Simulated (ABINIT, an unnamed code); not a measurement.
# Excitons of In2S3 (R-3c): kernels and approximations, part 2 of 2

Wanted: excitons and ε₂ of In2S3 (R-3c), with cost.

ABINIT 10.8.3 and the unnamed code; PBEsol and many-body steps on it, plane waves. Known limits of the many-body steps: not at the basis limit; exchange with frozen shells missing; mesh may overstate the screening; no spin-orbit coupling; coarse k mesh; bindings not settled in the k mesh.

So far. Step 5 (Excitons): The lowest state lies at 1.141 eV, 0.045 eV under the direct gap. Step 6 (Triplet (no exchange term)): The lowest triplet lies at 1.106 eV; without spin-orbit coupling triplets are dark, so no spectrum is read.

### 7. Beyond Tamm-Dancoff

Level of this step: Bethe-Salpeter equation on PBEsol with a scissors shift, plane waves, norm-conserving pseudopotentials (ABINIT).

File run.abi:

```
acell 3*1.0 Angstrom
rprim 
  3.280500000020 1.893997558088 5.856666666700
  -3.280500000020 1.893997558088 5.856666666700
  0.000000000000 -3.787995116177 5.856666666700
ntypat 2
znucl 49 16
natom 10
typat 1 1 1 1 2 2 2 2 2 2
xred 
  0.355000000000 0.355000000000 0.355000000000
  0.145000000000 0.145000000000 0.145000000000
  0.645000000000 0.645000000000 0.645000000000
  0.855000000000 0.855000000000 0.855000000000
  0.560000000000 0.940000000000 0.250000000000
  0.250000000000 0.560000000000 0.940000000000
  0.940000000000 0.250000000000 0.560000000000
  0.440000000000 0.060000000000 0.750000000000
  0.750000000000 0.440000000000 0.060000000000
  0.060000000000 0.750000000000 0.440000000000
pp_dirpath "pseudos"
pseudos "In.upf, S.upf"
ecut 31
ngkpt 2 2 2
nshiftk 1
shiftk 0 0 0
kptopt 1
chksymbreak 0
istwfk *1
occopt 1
irdwfk 1
optdriver 99
bs_calctype 1
mbpt_sciss 0.500 eV
bs_loband 31
nband 48
bs_exchange_term 1
bs_coulomb_term 11
bs_coupling 1
bs_algorithm 1
bs_freq_mesh 0 5 0.05 eV
zcut 0.15 eV
ecuteps 4
ecutwfn 15.5
inclvkb 2
irdscr 1
indata_prefix "in"
outdata_prefix "out"
tmpdata_prefix "tmp"
```

Run with:

```sh
OMP_NUM_THREADS=1 mpirun -n 4 abinit run.abi > log
```

Numbers of over 12 decimals in the logs are rounded to 6 here.

The log of the run:

```text
.Version 10.8.3 of ABINIT. v10.8.2 released Aug 2026.

 Symmetries : space group R-3 c (#167); Bravais hR (rhombohedral)
[... echo of the input left out ...]
== DATASET  1 ==================================================================
-   mpi_nproc: 4, omp_nthreads: 1 (-1 if OMP is not activated)

--- !DatasetInfo
iteration_state: {dtset: 1, }
dimensions: {natom: 10, nkpt: 4, mband: 48, nsppol: 1, nspinor: 1, nspden: 1, mpw: 4320, }
cutoff_energies: {ecut:  15.5, pawecutdg:  -1.0, }
electrons: {nelect:   8.80000000E+01, charge:   0.00000000E+00, occopt:   1.00000000E+00, tsmear:   1.00000000E-02, }

 Exciton: Calculation of dielectric properties by solving the Bethe-Salpeter equation
 in frequency domain and reciprocal space on a transitions basis set.
 Based on a program developed by L. Reining, V. Olevano, F. Sottile,
 S. Albrecht, and G. Onida. Incorporated in ABINIT by M. Giantomassi.

.Using double precision arithmetic ; gwpc =  8

[... cell and pseudopotentials left out ...]
--------------------------------------------------------------------------------

 ==== K-mesh for the wavefunctions ====
 Number of points in the irreducible wedge :     4
[... list of points left out ...]
 Together with 12 symmetry operations and time-reversal symmetry
 yields     8 points in the full Brillouin Zone.

 ==== Q-mesh for the screening function ====
 Number of points in the irreducible wedge :     4
[... list of points left out ...]
 Together with 12 symmetry operations and time-reversal symmetry
 yields     8 points in the full Brillouin Zone.

 vcoul_init : cutoff-mode = AUXILIARY_FUNCTION
 q-points for optical limit:   1
     1)      0.000010    0.000020    0.000030
 setmesh: FFT mesh size selected  =    36x   36x   36
          total number of points  =        46656

[...]
q = (  1.626000  0.000000  0.000000) [r.l.u.]
 q = (  0.000000  1.626000  0.000000) [r.l.u.]
 q = (  0.000000  0.000000  1.626000) [r.l.u.]
 q = (  0.986641 -0.986641 -0.000000) [r.l.u.]
 q = (  0.569637  0.569637 -1.139275) [r.l.u.]
 q = (  1.761447  1.761447  1.761447) [r.l.u.]
 Number of electrons calculated from density =   87.6954; Expected =   88.0000
 average of density, n =  0.059519
 r_s =    1.5889
 omega_plasma =   23.5334 [eV]

. Writing resonant excitonic Hamiltonian on file out_BSR; file size=   0.00 [Gb].
. Writing coupling excitonic Hamiltonian on file out_BSC; file size=   0.00 [Gb].
. Direct diagonalization of the full excitonic Hamiltonian, Matrix size= 896
. Using LAPACK sequential version to solve FHv = ev with H positive definite.
 First excitonic eigenvalue:    1.14 [eV].
 Last  excitonic eigenvalue:    9.73 [eV].

 GW  direct gap       1.19  0.00 [eV]
 EXC direct gap       1.14  0.00 [eV]
 EXC binding energy   0.04  0.00 [eV]

 Excitonic eigenvalues up to the GW energy gap [eV]
449 (  1.14  0.00)
450 (  1.14  0.00)

 Macroscopic dielectric function:
 omega [eV] <KS_RPA_nlf>  <GW_RPA_nlf>  <BSE>
   0.0000  33.6722   0.0000  22.5928   0.0000  23.1170   0.0000
   0.0500  33.7725   0.7260  22.6182   0.1621  23.1452   0.1804
   0.1000  34.0771   1.4894  22.6950   0.3273  23.2302   0.3644
[...]
0.4000  41.1680  10.5814  24.3758   1.5905  25.1034   1.7979
   0.4500  43.3240  14.3262  24.9081   1.8980  25.7008   2.1560

 Writing KS-RPA macroscopic dielectric function without local fields to file: out_RPA_NLF_MDF
 Writing GW-RPA macroscopic dielectric function without local fields to file: out_GW_NLF_MDF
 Writing EXC Macroscopic dielectric function to file: out_EXC_MDF

== END DATASET(S) ==============================================================
================================================================================

 -outvars: echo values of variables after computation  --------
           etotal      0.0000000000E+00
            nband          48
             nkpt           4
          spgroup         167
 [... the other variables as echoed above ...]

 Calculation completed.
```

Numbers from this step:

```
direct gap of the transition levels              : 1.186 eV
transitions in the window                        : 448
lowest state                                     : 1.14 eV
binding of the lowest state below the direct gap : 0.04610 eV
Coulomb term of one mesh cell                    : 0.08156 eV
```

The binding is 0.57 times the screened Coulomb term of one mesh cell (0.08 eV), so it is not shown settled.

The lowest state lies at 1.140 eV, 0.046 eV under the direct gap.

The ε₂ has structure finer than the step of the table below, so its rows give means over 0.5 eV, whole bins alone (the curve runs from 0 to 5 eV). Peaks (eV: height): BSE 1.20: 63.4, 2.00: 17.0, 3.90: 16.0; no electron-hole interaction 1.25: 63.3, 2.05: 16.0, 3.95: 15.4; Kohn-Sham, no shift 0.75: 62.8, 1.55: 15.8, 3.45: 15.4.

Mean over the three Cartesian directions of q; broadening 0.15 eV; transition window only. Limits: finite bands, cutoff and mesh; exchange with frozen shells missing; no spin-orbit coupling; coarse k mesh; exciton not shown settled in the k mesh. Table of ε₂ by photon energy; means over each step:

| photon energy (eV) | BSE | no electron-hole interaction | Kohn-Sham, no shift |
| --- | --- | --- | --- |
| 0.5 | 3.17 | 2.74 | 27.3 |
| 1.0 | 32.8 | 28.1 | 26.0 |
| 1.5 | 21.9 | 26.4 | 11.2 |
| 2.0 | 11.9 | 11.4 | 3.64 |
| 2.5 | 3.40 | 3.76 | 3.32 |
| 3.0 | 3.56 | 3.39 | 7.46 |
| 3.5 | 9.20 | 7.52 | 13.4 |
| 4.0 | 13.3 | 13.4 | 10.5 |
| 4.5 | 8.09 | 10.6 | 5.75 |

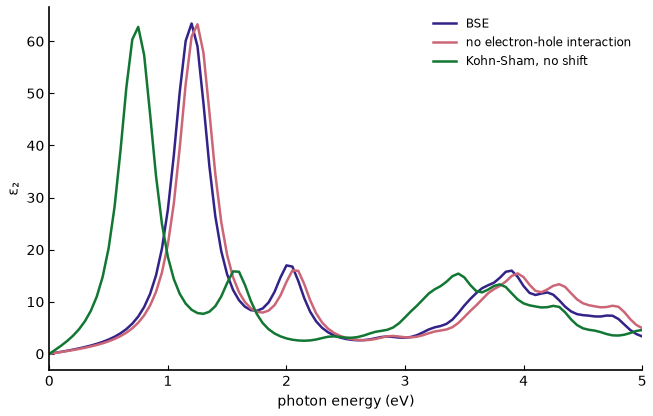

ε₂ against photon energy.

### 8. Dielectric constant by perturbation theory

This step: unnamed code; DFT, PBEsol, linear response to an electric field, plane waves, PAW.

ε∞ sets how strongly the crystal screens. Perturbation theory gives it with local fields and without a sum over empty bands.

File input.yaml:

```yaml
crystal:
  lattice:
    - [3.2805, 1.8939975581, 5.8566666667]
    - [-3.2805, 1.8939975581, 5.8566666667]
    - [0.0, -3.7879951162, 5.8566666667]
  atoms:
    - { symbol: In, position: [0.355, 0.355, 0.355] }
    - { symbol: In, position: [0.145, 0.145, 0.145] }
    - { symbol: In, position: [0.645, 0.645, 0.645] }
    - { symbol: In, position: [0.855, 0.855, 0.855] }
    - { symbol: S, position: [0.56, 0.94, 0.25] }
    - { symbol: S, position: [0.25, 0.56, 0.94] }
    - { symbol: S, position: [0.94, 0.25, 0.56] }
    - { symbol: S, position: [0.44, 0.06, 0.75] }
    - { symbol: S, position: [0.75, 0.44, 0.06] }
    - { symbol: S, position: [0.06, 0.75, 0.44] }
kpoints:
  mp_grid: { grid: [4, 4, 4] }
hamiltonian:
  xc: pbesol
scf:
  occupations: { method: fixed }
dielectric: {}
```

Run with:

```sh
dft run input.yaml --threads 4 --pin off --max-ram 14745MiB --backend cpu --events-out ev --progress --plain --runs-dir out
```

The log of the run:

```text
Engine: dft, aarch64-unknown-linux-gnu
Pseudopotentials: kind: paw
Pseudopotential: In, paw, valence charge 13, recommended cutoff 420 eV (normal), In.paw
Pseudopotential: S, paw, valence charge 6, recommended cutoff 420 eV (normal), S.paw
Functional definition: PBEsol
  exchange = pbesol_x
  correlation = pbesol_c
Crystal: 10 atoms, lattice volume = 218.334 Å³
[...]
site 6:
[...]
site 7:
[...]
site 8:
[...]
-0.79279   -0.45772   -2.52907
    site 9:
        -2.56231   -0.05082    0.50719
        -0.05082   -2.62099   -0.29283
         0.79279   -0.45772   -2.52907
  Z* charge neutrality: 5.748e-2 e pre-enforcement
  solved inside a basis spanned on kpoints, on 8×8×8 k-points transformed towards the longest dipole: ε∞ is read to err by 6.4e-2, Z* by 3.0e-2 e (field_mesh: kpoints solves on kpoints); Z* is corrected for what the basis lacks
[key lines of the parts left out:]
SCF converged after 9 iterations
Free energy (F): -27416.568471 eV
Fermi energy:    6.978745 eV
```

Wall time 2.1 min (4 threads); peak memory 1.7 GiB; 7.9 min of CPU time.

The field response gives a mean ε∞ of 9.58, which the model screening below takes as its input.

### 9. Model screening

This step: ABINIT 10.8.3; Bethe-Salpeter equation on PBEsol with a scissors shift, plane waves, norm-conserving pseudopotentials.

Edit run.abi of step 7 so:

```diff
@@ -34,9 +34,9 @@
 mbpt_sciss 0.500 eV
-bs_loband 31
-nband 48
+bs_loband 28
+nband 52
 bs_exchange_term 1
-bs_coulomb_term 11
-bs_coupling 1
-bs_algorithm 1
-bs_freq_mesh 0 5 0.05 eV
+bs_coulomb_term 21
+bs_coupling 0
+bs_algorithm 2
+bs_freq_mesh 0 7 0.05 eV
 zcut 0.15 eV
@@ -45,3 +45,6 @@
 inclvkb 2
-irdscr 1
+mdf_epsinf 9.58
+irdden 1
+bs_haydock_niter 300
+bs_haydock_tol -0.02 0
 indata_prefix "in"
```

Run with:

```sh
OMP_NUM_THREADS=1 mpirun -n 4 abinit run.abi > log
```

The log of the run:

```text
.Version 10.8.3 of ABINIT. v10.8.2 released Aug 2026.

 Symmetries : space group R-3 c (#167); Bravais hR (rhombohedral)
[... echo of the input left out ...]
== DATASET  1 ==================================================================
-   mpi_nproc: 4, omp_nthreads: 1 (-1 if OMP is not activated)

--- !DatasetInfo
iteration_state: {dtset: 1, }
dimensions: {natom: 10, nkpt: 4, mband: 52, nsppol: 1, nspinor: 1, nspden: 1, mpw: 4320, }
cutoff_energies: {ecut:  15.5, pawecutdg:  -1.0, }
[...]
0.0500  35.3738   0.7267  24.0939   0.1627  29.6986   0.3449
   0.1000  35.6788   1.4909  24.1709   0.3284  29.8555   0.7003
[...]
0.4000  42.7768  10.5872  25.8573   1.5950  33.4500   3.8926
   0.4500  44.9349  14.3327  26.3912   1.9030  34.6460   4.8565

== END DATASET(S) ==============================================================
================================================================================

 -outvars: echo values of variables after computation  --------
           etotal      0.0000000000E+00
            nband          52
             nkpt           4
          spgroup         167
 [... the other variables as echoed above ...]

 Calculation completed.
```

Numbers from this step:

- direct gap of the transition levels: 1.186 eV
- transitions in the window: 1088
- Coulomb term of one mesh cell: 0.3546 eV

The ε₂ has structure finer than the step of the table below, so its rows give means over 0.5 eV, whole bins alone (the curve runs from 0 to 6.95 eV). Peaks (eV: height): BSE 0.95: 64.7, 1.80: 17.6, 3.65: 17.0; no electron-hole interaction 1.25: 63.3, 2.05: 16.0, 3.95: 15.6, 5.95: 13.9; Kohn-Sham, no shift 0.75: 62.8, 1.55: 15.9, 3.45: 15.5, 5.45: 13.9.

Mean over the three Cartesian directions of q; broadening 0.15 eV; transition window only. Limits: finite bands, cutoff and mesh; exchange with frozen shells missing; no spin-orbit coupling; coarse k mesh; exciton not shown settled in the k mesh. The ε₂ by photon energy; means over each step:

| photon energy (eV) | BSE | no electron-hole interaction | Kohn-Sham, no shift |
| --- | --- | --- | --- |
| 0.5 | 8.51 | 2.74 | 27.3 |
| 1.0 | 43.8 | 28.1 | 26.0 |
| 1.5 | 11.1 | 26.4 | 11.2 |
| 2.0 | 8.93 | 11.4 | 3.68 |
| 2.5 | 3.09 | 3.80 | 3.37 |
| 3.0 | 5.19 | 3.45 | 7.55 |
| 3.5 | 14.0 | 7.61 | 13.5 |
| 4.0 | 11.9 | 13.6 | 10.8 |
| 4.5 | 7.79 | 10.9 | 7.17 |
| 5.0 | 5.73 | 7.20 | 7.48 |
| 5.5 | 10.1 | 7.50 | 12.3 |
| 6.0 | 9.33 | 12.3 | 8.71 |
| 6.5 | 5.64 | 8.73 | 5.58 |

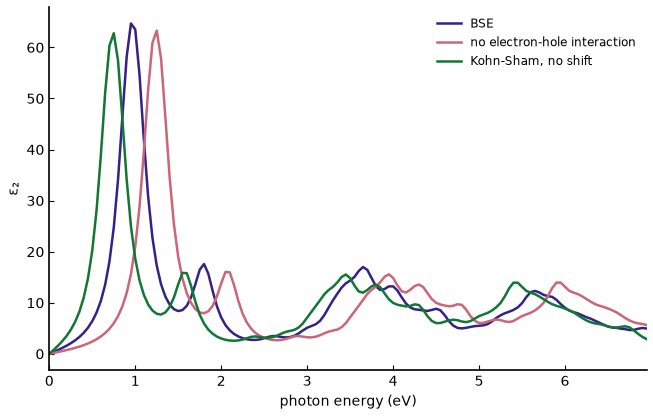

ε₂, plotted against photon energy.

### 10. First band above the last

Edit run.abi of step 9 so:

```diff
@@ -34,9 +34,9 @@
 mbpt_sciss 0.500 eV
-bs_loband 28
-nband 52
+bs_loband 47
+nband 46
 bs_exchange_term 1
-bs_coulomb_term 21
+bs_coulomb_term 11
 bs_coupling 0
-bs_algorithm 2
-bs_freq_mesh 0 7 0.05 eV
+bs_algorithm 1
+bs_freq_mesh 0 4 0.05 eV
 zcut 0.15 eV
@@ -45,6 +45,3 @@
 inclvkb 2
-mdf_epsinf 9.58
-irdden 1
-bs_haydock_niter 300
-bs_haydock_tol -0.02 0
+irdscr 1
 indata_prefix "in"
```

The log of the run:

```text
.Version 10.8.3 of ABINIT. v10.8.2 released Aug 2026.

 Symmetries : space group R-3 c (#167); Bravais hR (rhombohedral)
================================================================================
 Values of the parameters that define the memory need of the present run
     intxc =       0    ionmov =       0      iscf =       7    lmnmax =       6
     lnmax =       6     mgfft =      48  mpssoang =       3    mqgrid =    3001
     natom =      10  nloc_mem =       1    nspden =       1   nspinor =       1
    nsppol =       1      nsym =      12    n1xccc =    2501    ntypat =       2
    occopt =       1   xclevel =       2
-    mband =          46        mffmem =           1         mkmem =           1
       mpw =        4320          nfft =      110592          nkpt =           4
================================================================================
  Rough estimation (10% accuracy) of disk space for files :
================================================================================

--------------------------------------------------------------------------------
------------- Echo of variables that govern the present computation ------------
--------------------------------------------------------------------------------
 -outvars: echo values of preprocessed input variables --------
            acell      1.8897261259E+00  1.8897261259E+00  1.8897261259E+00 Bohr

     bs_algorithm           1
     bs_freq_mesh      0.00000000E+00  1.46997289E-01  1.83746611E-03 Hartree
        bs_loband          47
      chksymbreak           0
             ecut      1.55000000E+01 Hartree
          ecuteps      4.00000000E+00 Hartree
          ecutwfn      1.55000000E+01 Hartree
-          fftalg         312
           irdscr           1
[...]
Together with 12 symmetry operations and time-reversal symmetry
 yields     8 points in the full Brillouin Zone.

 vcoul_init : cutoff-mode = AUXILIARY_FUNCTION
 q-points for optical limit:   1
     1)      0.000010    0.000020    0.000030
 setmesh: FFT mesh size selected  =    36x   36x   36
          total number of points  =        46656

 ==== Fundamental parameters for the solution of the Bethe-Salpeter equation: ====
 Algorithm: Direct diagonalization.
 Dimension of the v, W matrices,  npweps  = 549
 Cutoff for the wavefunctions,    npwwfn  = 4249
 Number of k-points in the IBZ,   nkibz   = 4
 Highest empty band included,     nband   = 46
 === Spin UP ===
 Number of resonant transitions          0
 Lowest occupied state                   47
 Highest occupied state                  44
 Lowest unoccupied state                 45
 Highest unoccupied state                46
 Minimum frequency [eV]           Emin    =   0.00
 Maximum frequency [eV]           Emax    =   4.00
 Frequency step [eV]              dE      =   0.05
 Lorentzian broadening [eV]       eta     =   0.15
 RPA L0 with KS energies and KS wavefunctions
 Scissors operator energy [eV] =          0.50
 Local fields effects (v term) included
 Excitonic effects (W term) included
 Full W_GG' included
 W is read from an external SCR file
 Resonant-only calculation (Hermitian case)

 Calculating epsilon_Macro(q-->0,w), along the following directions:
 q = (  1.626000  0.000000  0.000000) [r.l.u.]
 q = (  0.000000  1.626000  0.000000) [r.l.u.]
 q = (  0.000000  0.000000  1.626000) [r.l.u.]
 q = (  0.986641 -0.986641 -0.000000) [r.l.u.]
 q = (  0.569637  0.569637 -1.139275) [r.l.u.]
 q = (  1.761447  1.761447  1.761447) [r.l.u.]
 Number of electrons calculated from density =   87.6954; Expected =   88.0000
 average of density, n =  0.059519
 r_s =    1.5889
 omega_plasma =   23.5334 [eV]

. Writing resonant excitonic Hamiltonian on file out_BSR; file size=   0.00 [Gb].

--- !ERROR
message: |
    Wrong number of transitions: my_hsize= 0

--- !ERROR
message: |
    Wrong number of transitions: my_hsize= 0

--- from the log ---
Wrong number of transitions: my_hsize= 0
```

The run stopped with an error.

The program's words: Wrong number of transitions: my_hsize= 0

The fault put into this input: a window without a filled band.

### 11. The runs together

| run | mesh | transitions | broadening (eV) | direct gap (eV) | lowest state (eV) | binding (eV) | mesh cell's term (eV) | tallest peak (eV) | height |
| --- | --- | --- | --- | --- | --- | --- | --- | --- | --- |
| excitons | 2×2×2 | 1088 | 0.15 | 1.186 | 1.141 | 0.045 | 0.082 | 1.20 | 66.0 |
| triplet (no exchange term) | 2×2×2 | 448 | 0.15 | 1.186 | 1.106 | 0.080 | 0.082 | - | - |
| beyond Tamm-Dancoff | 2×2×2 | 448 | 0.15 | 1.186 | 1.140 | 0.046 | 0.082 | 1.20 | 63.4 |
| model screening | 2×2×2 | 1088 | 0.15 | 1.186 | - | - | 0.355 | 0.95 | 64.7 |

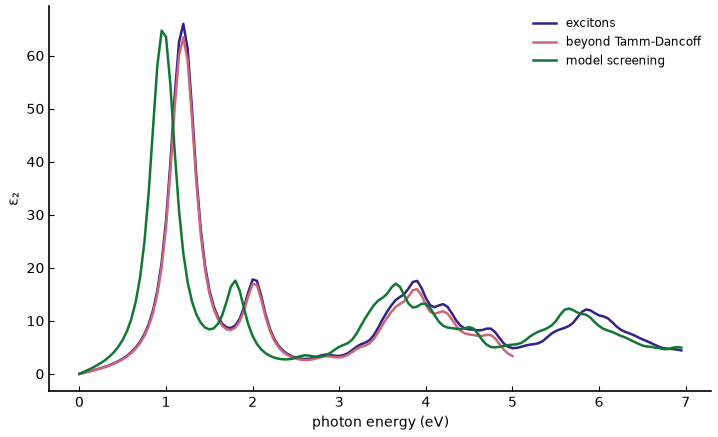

The spectra of the runs.

### 12. Summary of results

- excitons: lowest state 1.141 eV (not settled in the k mesh)
- triplet (no exchange term): lowest state 1.106 eV (not settled in the k mesh)
- beyond Tamm-Dancoff: lowest state 1.140 eV (not settled in the k mesh)
- model screening: tallest peak 0.9 eV

On the 2×2×2 mesh the lowest exciton lies at 1.141 eV, 0.045 eV below the direct gap; one cell of the mesh carries a screened Coulomb term of 0.08 eV by a cubic estimate, rough for this lattice, so this binding is not shown settled. Triplet (no exchange term), against «excitons (2×2×2)»: the lowest state moves by −0.035 eV (keys changed: bs_loband, nband, bs_exchange_term and bs_freq_mesh). Triplets are dark. Beyond Tamm-Dancoff, against «excitons (2×2×2)»: the lowest state stays within 0.01 eV (keys changed: bs_loband, nband, bs_coupling and bs_freq_mesh). Model screening, against «excitons (2×2×2)»: the tallest peak goes from 1.20 eV to 0.95 eV (keys changed: bs_coulomb_term, bs_algorithm, irdscr, mdf_epsinf, irdden, bs_haydock_niter and bs_haydock_tol). For «beyond Tamm-Dancoff» the program prints the energy to 0.01 eV alone, so further digits and smaller shifts mean nothing. Lines within a few meV of each other can be one level split by numerical noise, or distinct levels. Screening is static and electronic alone, and only transitions inside the band window count. The 2×2×2 mesh is coarse for this cell, which bears on the long-range parts of exchange and screening. The norm-conserving file of at least one element keeps a d shell over frozen s and p shells of the same row. Exchange with those shells is missing from the self-energy, an error of 0.3 to 0.9 eV in cases checked, whose sign depends on which edge lies on those atoms. The many-body steps are scalar-relativistic: spin-orbit coupling is not in them.

[Paths, hosts, dates, memory and timing lines, banners, echoed tables and standing remarks are left out of the program output.]

[Logs are printed without paths, hosts, clocks, repeated set-up lines and the standing remarks that a program may print on its own settings, such as how far it seeks lower states.]

[Runs of the session that timed out or met a known fault of the program may be left out.]

[Hosts, paths, dates, database ids (printed as entryN), source tags and the programs' standing remarks are cut or masked in the printed files.]

[G0W0 gaps are taken among the corrected bands and points alone; a level outside them can change the order at an edge.]

[Where the unnamed code stands beside ABINIT at settings called matched, ABINIT's density can come from a denser mesh and the files from another edition; pairs whose starting gaps differed by over 0.03 eV were left out, so agreement reads better than it is.]
